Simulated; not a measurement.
# Energy cuts through the bands of monolayer Ti₂PTe₂

A single sheet of Ti₂PTe₂, cut from the crystal (space group R3̄m), with relaxed atoms (a = 3.650 Å in the plane). On the left, the states along lines of the zone; on the right, cuts at fixed wave vector, each scaled to its own maximum. Computed with r²SCAN (a plane-wave cutoff of 500 eV and 12 × 12 × 1 k-points). Zero is the Fermi level.

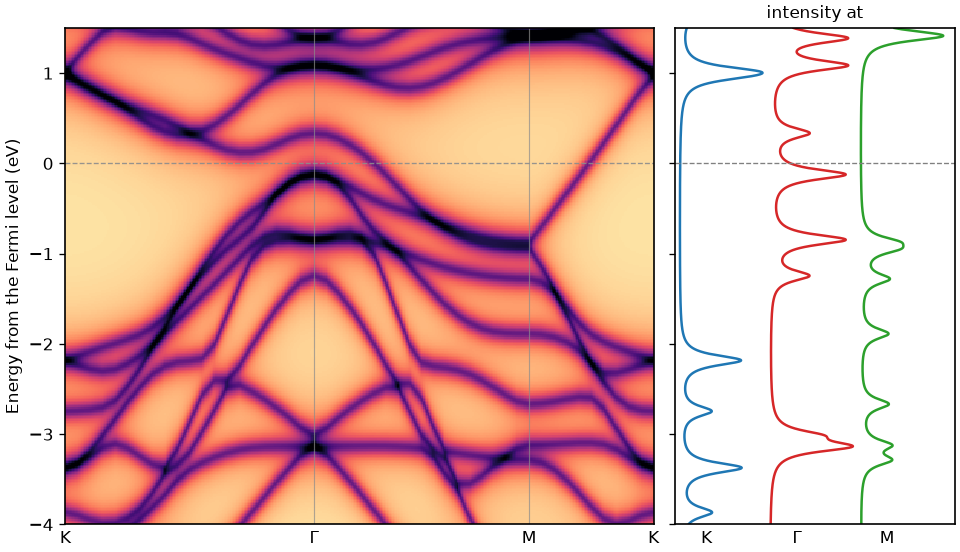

Bands cross the Fermi level on this path, so the sheet is a metal in this calculation. The curve at M has its uppermost filled peaks at −0.91, −1.28, −1.89 and −2.67 eV.

For this picture levels are drawn 140 meV wide (full width at half height), and joined by number between the computed points, so a crossing can look like a narrow gap; dark means much weight. Kohn–Sham levels stand in for the energies that photoemission would measure, and matrix elements, which fade or hide some bands in a real spectrum, are left out. Photoemission itself sees only the part below zero. The run has no spin–orbit coupling, which matters for Te.

Measured cost: 16 s on 4 threads of Arm Neoverse V2, shared host (SCF, states at listed k-points, fields at the nuclei and DOS, r2SCAN, Ti2Te2P, 5 atoms, k-mesh 12×12×1, cutoff 500 eV).
